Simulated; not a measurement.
## Geometry relaxation, with input and output: GdBi2BrO4 (part 1 of 2)

- system: GdBi2BrO4 (16 atoms in the cell)
- method: DFT PBE, scalar-relativistic, plane waves, PAW, spin-polarised

The structure derives from an entry of the Crystallography Open Database. It belongs to a series of runs on one base structure; here: the perfect supercell shaken and relaxed. Figures and captions count atoms from 1; the log counts them from 0 in places.

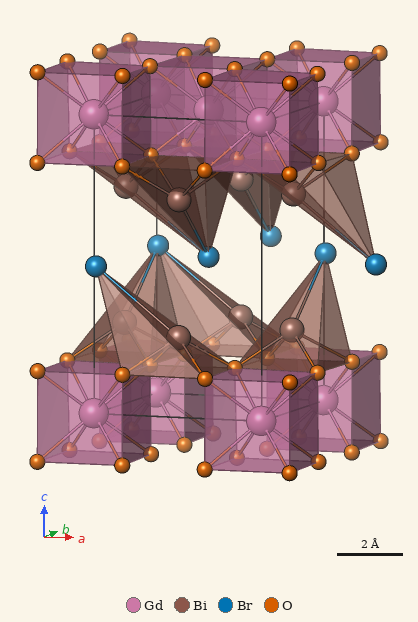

The starting structure (polyhedral view of the cell of the calculation, seen slightly off an axis; polyhedra are completed across the faces of the cell). An atom can appear more than once, as a periodic image.

## Input file
```yaml
crystal:
  lattice:
    - [3.9392498883, 3.9392498883, 0.0]
    - [3.9392498883, -3.9392498883, 0.0]
    - [0.0, 0.0, -9.3954408768]
  atoms:
    - { symbol: Gd, position: [-0.0062275342, 0.0067662688, 0.0008498586], spin: 7.52 }
    - { symbol: Gd, position: [0.4993405305, 0.4930497412, -0.0058038908], spin: 7.52 }
    - { symbol: Bi, position: [0.5011394396, 0.003612939, 0.2669543662] }
    - { symbol: Bi, position: [-0.0041979726, 0.4966875103, 0.270694778] }
    - { symbol: Bi, position: [0.5065898788, -0.0032641882, 0.7286366117] }
    - { symbol: Bi, position: [0.0045537038, 0.4959877917, 0.7263143491] }
    - { symbol: Br, position: [0.0129741709, -0.0094577033, 0.4934040449] }
    - { symbol: Br, position: [0.4994235766, 0.4920661218, 0.503363506] }
    - { symbol: O, position: [0.7510798998, 0.7583067311, 0.1522655494] }
    - { symbol: O, position: [0.2408644993, 0.2459876304, 0.1515328594] }
    - { symbol: O, position: [0.2576465732, 0.7577619725, 0.1531670573] }
    - { symbol: O, position: [0.7425154615, 0.2587754323, 0.153565255] }
    - { symbol: O, position: [0.2441699254, 0.2534940597, 0.852906321] }
    - { symbol: O, position: [0.7494969738, 0.7569423122, 0.8490800539] }
    - { symbol: O, position: [0.2557683267, 0.7584108989, 0.8497421835] }
    - { symbol: O, position: [0.7544344141, 0.2620427163, 0.8533898973] }
basis:
  ecutwfc: 420
  xc_grid: 2
kpoints:
  mp_grid: { grid: [3, 3, 2], shift: [0.0, 0.0, 0.5] }
hamiltonian:
  xc: pbe
scf:
  occupations: { method: gaussian, width: 0.02 }
  lower_state_search: "off"
output:
  forces: true
  stress: false
  eigenvalues: true
  populations: true
  hubbard: { sites: [{ species: Gd, l: f }] }
magnetization:
  spin_polarized: true
relax:
  adjacent_minimum: "off"
  f_tol: 0.03
  max_steps: 25
```

Launch command:
```bash
dft run input.yaml --threads 8 --pin off --max-ram 14336MiB --backend cpu --events-out ev --progress --plain --runs-dir out
```

## What the program printed
```
Gd: projections on atomic orbitals take those of the free atom [Kr 4d10] 4f7 5s2 5p6 5d1 6s2, of charge +0.00 (hamiltonian.pseudopotentials.projection_atoms); the dataset's partial waves leave at most 2.5e-4 of an orbital's norm unspanned inside its sphere
Engine: dft, aarch64-unknown-linux-gnu
Pseudopotentials: kind: paw
Pseudopotential: Gd, paw, valence charge 18, recommended cutoff 420 eV (normal), Gd.paw
Pseudopotential: Bi, paw, valence charge 15, recommended cutoff 420 eV (normal), Bi.paw
Pseudopotential: Br, paw, valence charge 7, recommended cutoff 420 eV (normal), Br.paw
Pseudopotential: O, paw, valence charge 6, recommended cutoff 420 eV (normal), O.paw
Functional definition: PBE
  parameter kappa = 0.804
  parameter beta = 0.06672455060314922
  exchange = pbe_x(kappa = kappa, mu = beta*pi^2/3)
  correlation = pbe_c(beta = beta)
Crystal: 16 atoms, lattice volume = 291.591 Å³
Basis set: ecut = 420 eV, 5739 PW (Γ), exchange–correlation on 80×80×128 points (8 copies of the dense FFT grid, shifted against one another)
Bands: 104, of which v1, the nominal top of the filled ones, is band 79 counted from 1 (78 counted from 0)
Symmetry: 1 space group operations
Space group: P1 (ITA 1), of the structure as read, at distance tolerance 6.6e-5 Å
Magnetic group: BNS 1.1 (UNI 1), of the structure as read, at distance tolerance 6.6e-5 Å
k-points: 9 of 18 (time reversal used)
Non-local potential: Gd, projectors of the file, l = 0: 3, l = 1: 2, l = 2: 2, l = 3: 3
Non-local potential: Bi, projectors of the file, l = 0: 2, l = 1: 2, l = 2: 2, l = 3: 2
Non-local potential: Br, projectors of the file, l = 0: 2, l = 1: 2, l = 2: 2
Non-local potential: O, projectors of the file, l = 0: 2, l = 1: 2, l = 2: 1
PAW form: soft (Blöchl's): semilocal exchange-correlation on the pseudo side does not see the compensation charge
PAW one-centre angular grid: Gd, 590 points (default); XC on 64 Gauss nodes
PAW one-centre angular grid: Bi, 590 points (default); XC on 64 Gauss nodes
PAW one-centre angular grid: Br, 110 points (default); XC on 64 Gauss nodes
PAW one-centre angular grid: O, 110 points (default); XC on 64 Gauss nodes
Initial density: superposition of atomic densities (chi_scale 0.1, normalization cell, long waves kept (reshape's long-wave potential 0.21 eV rms))
Starting moments: Σ|m| = 15.04 μB on 2 of 16 sites
Initial wavefunctions: pseudopotential atomic-orbital guess
Functional: x = pbe(κ = 0.804, μ = 0.2195149727645171), c = pbe(β = 0.06672455060314922)
SCF iter   1: F=—  HF=-78388.404652 eV  |F-HF|=—  |Δ(HF+E_count)|=         —  Δρ=4.04e-1 (↑1.30e-1 ↓4.04e-1)  dr2=1.35e3  dr2_m=5.96e1  M=1.823 μB ∫|m|=1.939 μB  β_m=0.02  ethr=3.10e-3  ⟨swp⟩=6.2  Hψ=6892  notcnv=0
Mixer restart at iter 1: flushing history
preconditioner: auto → Kerker (q_TF=auto, 2.463 Å⁻¹)  [metal: Δε(μ)=0.014 eV  Ē_g=14.861 eV  σ=0.020 eV  W_gap=0.38  n_scr=66 (ndim 8)  ℏωp=27.0 eV  f_vac=0.000  D(μ)=12.17/eV (n_scr^D=108)]
spin=Collinear: Kerker preconditioning applied to the charge; magnetization (m = ρ↑ − ρ↓) channel mixes plain (no charge-response kernel on spin).
SCF iter   2: F=—  HF=-78366.585740 eV  |F-HF|=—  |Δ(HF+E_count)|=    2.18e1  Δρ=1.15e-1 (↑1.15e-1 ↓9.17e-2)  dr2=1.84e2  dr2_m=7.87e0  M=10.250 μB ∫|m|=10.440 μB  β_m=0.07  ethr=3.10e-3  ⟨swp⟩=2.9  Hψ=3605  notcnv=0  defer=265
Mixer restart at iter 2: flushing history
SCF iter   3: F=—  HF=-78365.577872 eV  |F-HF|=—  |Δ(HF+E_count)|=    1.01e0  Δρ=1.25e-1 (↑1.03e-1 ↓1.25e-1)  dr2=1.22e1  dr2_m=3.35e1  M=14.000 μB ∫|m|=14.162 μB  β_m=0.19  ethr=3.10e-3  ⟨swp⟩=3.7  Hψ=3527  notcnv=0  defer=271
Mixer restart at iter 3: flushing history
SCF iter   4: F=—  HF=-78365.116969 eV  |F-HF|=—  |Δ(HF+E_count)|=   4.61e-1  Δρ=1.02e-1 (↑8.49e-2 ↓1.02e-1)  dr2=1.17e1  dr2_m=2.22e1  M=14.000 μB ∫|m|=14.050 μB  β_m=0.33  ethr=3.10e-3  ⟨swp⟩=1.6  Hψ=2935  notcnv=0  defer=244
Mixer restart at iter 4: flushing history
SCF iter   5: F=—  HF=-78364.064198 eV  |F-HF|=—  |Δ(HF+E_count)|=    1.05e0  Δρ=7.12e-2 (↑5.92e-2 ↓7.12e-2)  dr2=1.08e1  dr2_m=1.03e1  M=14.000 μB ∫|m|=14.002 μB  β_m=0.63  ethr=3.10e-3  ⟨swp⟩=2.0  Hψ=3239  notcnv=0  defer=244
Mixer restart at iter 5: flushing history
SCF iter   6: F=—  HF=-78362.461202 eV  |F-HF|=—  |Δ(HF+E_count)|=    1.60e0  Δρ=3.39e-2 (↑2.84e-2 ↓3.39e-2)  dr2=8.91e0  dr2_m=1.77e0  M=14.000 μB ∫|m|=14.001 μB  β_m=1.00  ethr=3.10e-3  ⟨swp⟩=2.0  Hψ=3453  notcnv=0  defer=267
SCF iter   7: F=—  HF=-78362.531842 eV  |F-HF|=—  |Δ(HF+E_count)|=   7.06e-2  Δρ=1.46e-2 (↑5.86e-3 ↓1.46e-2)  dr2=1.01e0  dr2_m=1.96e-1  M=14.000 μB ∫|m|=14.004 μB  β_m=0.30  ethr=3.10e-3  ⟨swp⟩=3.8  Hψ=4069  notcnv=0  defer=240
Mixer restart at iter 7: flushing history
spin-set hold released at iteration 7 (site moments contracting): the magnetisation degrees of freedom join the quasi-Newton model from the next iteration; the mixer history was flushed
SCF iter   8: F=—  HF=-78365.242999 eV  |F-HF|=—  |Δ(HF+E_count)|=    2.71e0  Δρ=9.46e-3 (↑4.74e-3 ↓9.46e-3)  dr2=6.12e-1  dr2_m=9.02e-2  M=14.000 μB ∫|m|=14.004 μB  β_m=0.65  ethr=6.39e-4  ⟨swp⟩=2.3  Hψ=3279  notcnv=0  defer=228
SCF iter   9: F=—  HF=-78367.828389 eV  |F-HF|=—  |Δ(HF+E_count)|=    2.59e0  Δρ=4.71e-3 (↑4.71e-3 ↓3.40e-3)  dr2=2.66e-1  dr2_m=3.65e-3  M=14.000 μB ∫|m|=14.007 μB  β_m=0.54  ethr=3.88e-4  ⟨swp⟩=3.4  Hψ=4114  notcnv=0  defer=208
SCF iter  10: F=—  HF=-78367.744890 eV  |F-HF|=—  |Δ(HF+E_count)|=   8.35e-2  Δρ=1.47e-3 (↑1.47e-3 ↓1.26e-3)  dr2=1.08e-1  dr2_m=3.83e-4  M=14.000 μB ∫|m|=14.002 μB  β_m=0.77  ethr=1.68e-4  ⟨swp⟩=2.7  Hψ=3825  notcnv=0  defer=210
SCF iter  11: F=—  HF=-78367.738793 eV  |F-HF|=—  |Δ(HF+E_count)|=   6.10e-3  Δρ=6.73e-4 (↑6.73e-4 ↓6.62e-4)  dr2=5.40e-2  dr2_m=2.71e-5  M=14.000 μB ∫|m|=14.002 μB  β_m=0.89  ethr=6.86e-5  ⟨swp⟩=2.1  Hψ=1933  notcnv=0  defer=210
SCF iter  12: F=—  HF=-78367.733550 eV  |F-HF|=—  |Δ(HF+E_count)|=   5.24e-3  Δρ=4.51e-4 (↑4.17e-4 ↓4.51e-4)  dr2=9.09e-3  dr2_m=5.23e-6  M=14.000 μB ∫|m|=14.002 μB  β_m=0.94  ethr=3.42e-5  ⟨swp⟩=2.8  Hψ=2619  notcnv=0  defer=210
SCF iter  13: F=—  HF=-78367.732166 eV  |F-HF|=—  |Δ(HF+E_count)|=   1.38e-3  Δρ=6.20e-4 (↑6.20e-4 ↓6.10e-4)  dr2=6.26e-3  dr2_m=2.24e-5  M=14.000 μB ∫|m|=14.002 μB  β_m=0.75  ethr=5.75e-6  ⟨swp⟩=2.6  Hψ=2983  notcnv=0  defer=210
SCF iter  14: F=—  HF=-78367.730875 eV  |F-HF|=—  |Δ(HF+E_count)|=   1.29e-3  Δρ=1.41e-4 (↑1.26e-4 ↓1.41e-4)  dr2=5.55e-4  dr2_m=2.50e-6  M=14.000 μB ∫|m|=14.003 μB  β_m=0.87  ethr=3.96e-6  ⟨swp⟩=2.0  Hψ=2525  notcnv=0  defer=210
SCF iter  15: F=—  HF=-78367.731126 eV  |F-HF|=—  |Δ(HF+E_count)|=   2.52e-4  Δρ=1.03e-4 (↑1.03e-4 ↓8.36e-5)  dr2=1.61e-4  dr2_m=8.32e-7  M=14.000 μB ∫|m|=14.003 μB  β_m=0.74  ethr=3.51e-7  ⟨swp⟩=2.0  Hψ=3288  notcnv=0  defer=210
SCF iter  16: F=—  HF=-78367.731116 eV  |F-HF|=—  |Δ(HF+E_count)|=   9.98e-6  Δρ=4.60e-5 (↑4.60e-5 ↓4.07e-5)  dr2=4.91e-5  dr2_m=2.29e-7  M=14.000 μB ∫|m|=14.003 μB  β_m=0.84  ethr=1.02e-7  ⟨swp⟩=2.0  Hψ=3239  notcnv=0  defer=210
SCF iter  17: F=-78367.731140 eV  HF=-78367.731140 eV  |F-HF|=5.57e-7  |Δ(HF+E_count)|=   2.32e-5  Δρ=2.49e-5 (↑1.64e-5 ↓2.49e-5)  dr2=8.73e-6  dr2_m=1.76e-7  M=14.000 μB ∫|m|=14.003 μB  ethr=1.42e-8  ⟨swp⟩=14.9  Hψ=10504  notcnv=0
SCF 1 converged in 17 iterations: F = -78367.731140 eV  dr2 = 8.73e-6
  greatest PAW one-centre occupation: 0.999 electrons in one spin orbital (limit 2), on the Gd atom at site 0 (counted from 0), in its partial waves of l = 0
relax step   1: F+E_penalty+E_count = -78367.73114015 eV  Δ(F+E_penalty+E_count) = +0.000e0 eV  max|allowed force component| = 7.207e-1 eV/Å  Δτ_max = 0.0000 Å  (17 SCF iters, dr2 threshold 2.25e-5 eV, accepted)
Initial density: handed on by an earlier stage of this run
Starting moments: Σ|m| = 15.04 μB on 2 of 16 sites; this step starts from the density that it was given
Initial wavefunctions: those handed on with the density
iter 1 solved again at ethr=1.42e-4 eV; its pass at ethr=3.10e-3 eV (dr2=2.24e-1 eV) is discarded
SCF iter   1: F=—  HF=-78366.922879 eV  |F-HF|=—  |Δ(HF+E_count)|=         —  Δρ=3.34e-2 (↑2.90e-2 ↓3.34e-2)  dr2=2.26e-1  dr2_m=2.52e0  M=14.000 μB ∫|m|=14.004 μB  β_m=0.30  ethr=1.42e-4  ⟨swp⟩=2.0  Hψ=7929  notcnv=0  defer=227
preconditioner: auto → Resta (q_TF=auto, 2.463 Å⁻¹)  ε∞=4.0  [insulator: Δε(μ)=1.283 eV  Ē_g=15.603 eV  σ=0.020 eV  W_gap=1.00  n_scr=66 (ndim 8)  ℏωp=27.0 eV  f_vac=0.020  D(μ)=0.00/eV (n_scr^D=0)  ε∞_Penn≈4.0]
spin=Collinear: Resta preconditioning applied to the charge; magnetization (m = ρ↑ − ρ↓) channel mixes plain (no charge-response kernel on spin).
SCF iter   2: F=—  HF=-78367.326229 eV  |F-HF|=—  |Δ(HF+E_count)|=   4.03e-1  Δρ=2.40e-2 (↑2.08e-2 ↓2.40e-2)  dr2=8.79e-2  dr2_m=1.31e0  M=14.000 μB ∫|m|=14.003 μB  β_m=0.65  ethr=1.42e-4  ⟨swp⟩=2.4  Hψ=3297  notcnv=0  defer=227
SCF iter   3: F=—  HF=-78367.824603 eV  |F-HF|=—  |Δ(HF+E_count)|=   4.98e-1  Δρ=3.39e-3 (↑3.39e-3 ↓3.38e-3)  dr2=1.10e-1  dr2_m=2.54e-3  M=14.000 μB ∫|m|=14.002 μB  β_m=0.53  ethr=5.57e-5  ⟨swp⟩=3.0  Hψ=3918  notcnv=0  defer=227
SCF iter   4: F=—  HF=-78367.803964 eV  |F-HF|=—  |Δ(HF+E_count)|=   2.06e-2  Δρ=4.21e-4 (↑3.31e-4 ↓4.21e-4)  dr2=1.17e-3  dr2_m=1.46e-4  M=14.000 μB ∫|m|=14.002 μB  β_m=0.71  ethr=5.57e-5  ⟨swp⟩=2.4  Hψ=2814  notcnv=0  defer=227
SCF iter   5: F=—  HF=-78367.803898 eV  |F-HF|=—  |Δ(HF+E_count)|=   6.61e-5  Δρ=1.62e-4 (↑1.59e-4 ↓1.62e-4)  dr2=2.79e-4  dr2_m=6.75e-6  M=14.000 μB ∫|m|=14.001 μB  β_m=0.78  ethr=7.39e-7  ⟨swp⟩=2.0  Hψ=3108  notcnv=0  defer=227
SCF iter   6: F=—  HF=-78367.803972 eV  |F-HF|=—  |Δ(HF+E_count)|=   7.44e-5  Δρ=1.66e-4 (↑1.57e-4 ↓1.66e-4)  dr2=2.75e-4  dr2_m=5.99e-7  M=14.000 μB ∫|m|=14.002 μB  β_m=0.62  ethr=1.76e-7  ⟨swp⟩=2.4  Hψ=3220  notcnv=0  defer=227
SCF iter   7: F=-78367.803922 eV  HF=-78367.803915 eV  |F-HF|=6.27e-6  |Δ(HF+E_count)|=   5.71e-5  Δρ=2.81e-5 (↑2.69e-5 ↓2.81e-5)  dr2=1.10e-5  dr2_m=2.08e-7  M=14.000 μB ∫|m|=14.001 μB  ethr=2.05e-8  ⟨swp⟩=12.9  Hψ=9379  notcnv=0
SCF 2 converged in 7 iterations: F = -78367.803922 eV  dr2 = 1.10e-5
  greatest PAW one-centre occupation: 0.999 electrons in one spin orbital (limit 2), on the Gd atom at site 1 (counted from 0), in its partial waves of l = 0
relax step   2: F+E_penalty+E_count = -78367.80392153 eV  Δ(F+E_penalty+E_count) = -7.278e-2 eV  max|allowed force component| = 6.381e-1 eV/Å  Δτ_max = 0.1359 Å  (7 SCF iters, dr2 threshold 3.25e-5 eV, accepted)
SCF iter   1: F=—  HF=-78367.753166 eV  |F-HF|=—  |Δ(HF+E_count)|=         —  Δρ=1.57e-2 (↑1.37e-2 ↓1.57e-2)  dr2=6.11e-2  dr2_m=5.51e-1  M=14.000 μB ∫|m|=14.002 μB  β_m=0.30  ethr=5.05e-4  ⟨swp⟩=4.6  Hψ=4912  notcnv=0  defer=223
preconditioner: auto → Resta (q_TF=auto, 2.463 Å⁻¹)  ε∞=4.0  [insulator: Δε(μ)=1.277 eV  Ē_g=15.555 eV  σ=0.020 eV  W_gap=1.00  n_scr=66 (ndim 8)  ℏωp=27.0 eV  f_vac=0.019  D(μ)=0.00/eV (n_scr^D=0)  ε∞_Penn≈4.0]
spin=Collinear: Resta preconditioning applied to the charge; magnetization (m = ρ↑ − ρ↓) channel mixes plain (no charge-response kernel on spin).
SCF iter   2: F=—  HF=-78367.837379 eV  |F-HF|=—  |Δ(HF+E_count)|=   8.42e-2  Δρ=1.13e-2 (↑9.83e-3 ↓1.13e-2)  dr2=2.62e-2  dr2_m=2.87e-1  M=14.000 μB ∫|m|=14.002 μB  β_m=0.65  ethr=3.87e-5  ⟨swp⟩=2.1  Hψ=3810  notcnv=0  defer=223
SCF iter   3: F=—  HF=-78367.942624 eV  |F-HF|=—  |Δ(HF+E_count)|=   1.05e-1  Δρ=1.42e-3 (↑1.42e-3 ↓1.42e-3)  dr2=1.93e-2  dr2_m=4.08e-4  M=14.000 μB ∫|m|=14.002 μB  β_m=0.54  ethr=1.66e-5  ⟨swp⟩=2.8  Hψ=3343  notcnv=0  defer=223
SCF iter   4: F=—  HF=-78367.939074 eV  |F-HF|=—  |Δ(HF+E_count)|=   3.55e-3  Δρ=2.16e-4 (↑1.72e-4 ↓2.16e-4)  dr2=3.96e-4  dr2_m=3.00e-5  M=14.000 μB ∫|m|=14.002 μB  β_m=0.70  ethr=1.22e-5  ⟨swp⟩=2.0  Hψ=2737  notcnv=0  defer=223
SCF iter   5: F=—  HF=-78367.939070 eV  |F-HF|=—  |Δ(HF+E_count)|=   3.79e-6  Δρ=9.58e-5 (↑9.58e-5 ↓9.55e-5)  dr2=9.86e-5  dr2_m=1.51e-6  M=14.000 μB ∫|m|=14.002 μB  β_m=0.74  ethr=2.51e-7  ⟨swp⟩=2.2  Hψ=2846  notcnv=0  defer=223
SCF iter   6: F=—  HF=-78367.939081 eV  |F-HF|=—  |Δ(HF+E_count)|=   1.11e-5  Δρ=6.98e-5 (↑6.91e-5 ↓6.98e-5)  dr2=5.48e-5  dr2_m=1.37e-7  M=14.000 μB ∫|m|=14.002 μB  β_m=0.63  ethr=1.61e-8  ⟨swp⟩=13.4  Hψ=9270  notcnv=0
SCF iter   7: F=-78367.939075 eV  HF=-78367.939076 eV  |F-HF|=9.76e-7  |Δ(HF+E_count)|=   5.29e-6  Δρ=2.09e-5 (↑2.09e-5 ↓2.08e-5)  dr2=5.85e-6  dr2_m=4.16e-8  M=14.000 μB ∫|m|=14.002 μB  ethr=1.61e-8  ⟨swp⟩=4.9  Hψ=5910  notcnv=0
SCF 3 converged in 7 iterations: F = -78367.939075 eV  dr2 = 5.85e-6
relax step   3: F+E_penalty+E_count = -78367.93907493 eV  Δ(F+E_penalty+E_count) = -1.352e-1 eV  max|allowed force component| = 1.040e-2 eV/Å  Δτ_max = 0.0724 Å  (7 SCF iters, dr2 threshold 2.54e-5 eV, accepted)
iter 1 solved again at ethr=3.68e-9 eV; its pass at ethr=3.10e-3 eV (dr2=5.81e-6 eV) is discarded
SCF iter   1: F=—  HF=-78367.939076 eV  |F-HF|=—  |Δ(HF+E_count)|=         —  Δρ=2.08e-5 (↑2.08e-5 ↓2.08e-5)  dr2=5.81e-6  dr2_m=4.18e-8  M=14.000 μB ∫|m|=14.002 μB  β_m=0.30  ethr=3.68e-9  ⟨swp⟩=1.0  Hψ=4464  notcnv=0
preconditioner: auto → Resta (q_TF=auto, 2.463 Å⁻¹)  ε∞=4.0  [insulator: Δε(μ)=1.258 eV  Ē_g=15.563 eV  σ=0.020 eV  W_gap=1.00  n_scr=66 (ndim 8)  ℏωp=27.0 eV  f_vac=0.019  D(μ)=0.00/eV (n_scr^D=0)  ε∞_Penn≈4.0]
spin=Collinear: Resta preconditioning applied to the charge; magnetization (m = ρ↑ − ρ↓) channel mixes plain (no charge-response kernel on spin).
SCF iter   2: F=—  HF=-78367.939076 eV  |F-HF|=—  |Δ(HF+E_count)|=   1.66e-7  Δρ=1.16e-5 (↑1.15e-5 ↓1.16e-5)  dr2=2.11e-6  dr2_m=2.06e-8  M=14.000 μB ∫|m|=14.002 μB  β_m=0.44  ethr=3.68e-9  ⟨swp⟩=2.0  Hψ=2221  notcnv=0
SCF iter   3: F=—  HF=-78367.939077 eV  |F-HF|=—  |Δ(HF+E_count)|=   1.03e-6  Δρ=6.92e-6 (↑6.80e-6 ↓6.92e-6)  dr2=8.01e-7  dr2_m=4.51e-9  M=14.000 μB ∫|m|=14.002 μB  β_m=0.66  ethr=1.33e-9  ⟨swp⟩=1.9  Hψ=1709  notcnv=0
SCF iter   4: F=-78367.939078 eV  HF=-78367.939078 eV  |F-HF|=4.38e-8  |Δ(HF+E_count)|=   7.67e-7  Δρ=2.34e-6 (↑2.32e-6 ↓2.34e-6)  dr2=6.18e-8  dr2_m=4.06e-10  M=14.000 μB ∫|m|=14.002 μB  ethr=6.33e-11  ⟨swp⟩=5.3  Hψ=7769  notcnv=0
SCF 4 converged in 4 iterations: F = -78367.939078 eV  dr2 = 6.18e-8
relax step   4: F+E_penalty+E_count = -78367.93907783 eV  Δ(F+E_penalty+E_count) = -2.896e-6 eV  max|allowed force component| = 1.190e-2 eV/Å  Δτ_max = 0.0000 Å  (4 SCF iters, accepted)
```

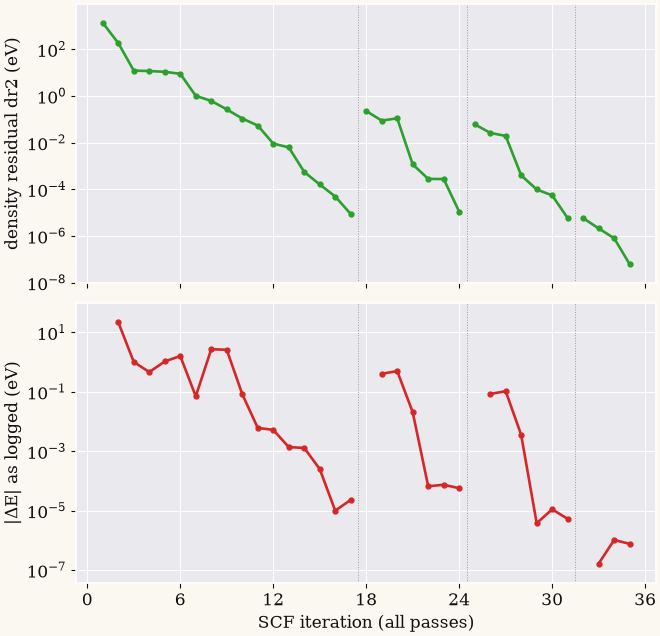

Convergence of the self-consistent field: density residual dr2 and size of the energy change against the SCF iteration. The dotted lines part the SCF passes of the relaxation: geometry steps, rejected trials and re-solves on a re-selected basis. The passes take 17, 7, 7 and 4 iterations.

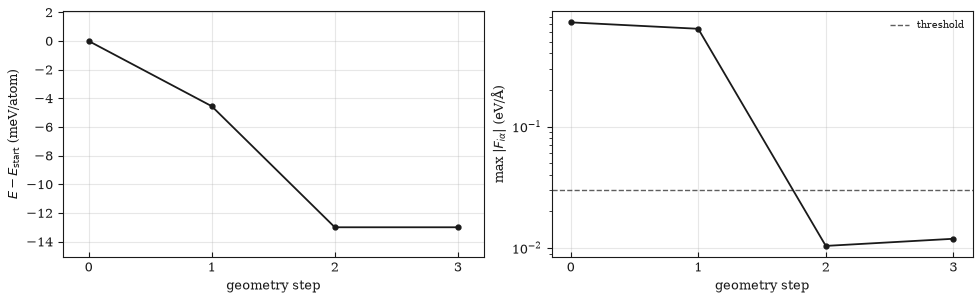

Progress of the relaxation, step by step (the first geometry is step 0 here and step 1 in the log).

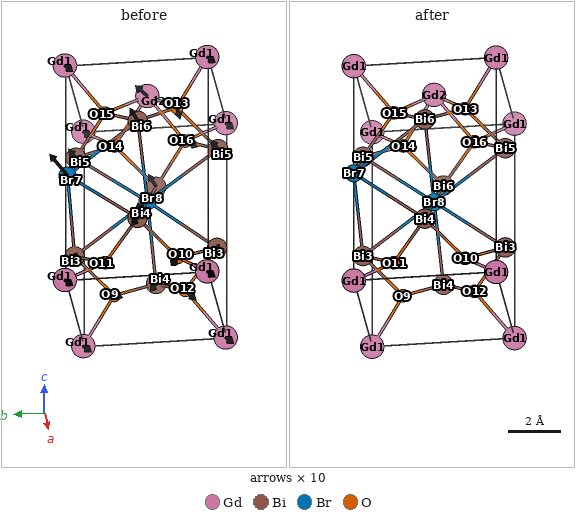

Before (left) and after (right) the relaxation, at one scale (ball-and-stick view of the cell of the calculation, seen at an oblique angle). The black arrows give the displacements, magnified 10 times. The energy falls by 13.0 meV per atom in 3 geometry steps. The largest force component goes from 0.72 to 0.012 eV/Å. The largest move is that of Br7, 0.11 Å. By element the largest moves are Br 0.11 Å, Gd 0.07 Å, O 0.07 Å, Bi 0.06 Å. The cell doesn't change. Among the contacts that change: Gd2–O16 2.329 → 2.428 Å, Bi5–O13 2.355 → 2.259 Å, Gd2–O9 2.521 → 2.426 Å, Bi3–Br7 3.454 → 3.534 Å. Among the angles that change: Gd2–O16–Bi6 111.0° → 106.6°, Gd2–O12–Bi4 110.0° → 106.6°, Gd2–O15–Bi6 103.4° → 106.6°. The space group (tolerance 0.01 Å) goes from P1 (No. 1) to P4/mmm (No. 123). (Atoms are counted from 1 in the order of the input.)

Cost: the PBE relaxation behind this (16 atoms in its input) took 49 s of wall time on 8 threads of Arm Neoverse V2, with a peak memory of 1.6 GiB. The host was shared, and the program was a development build.
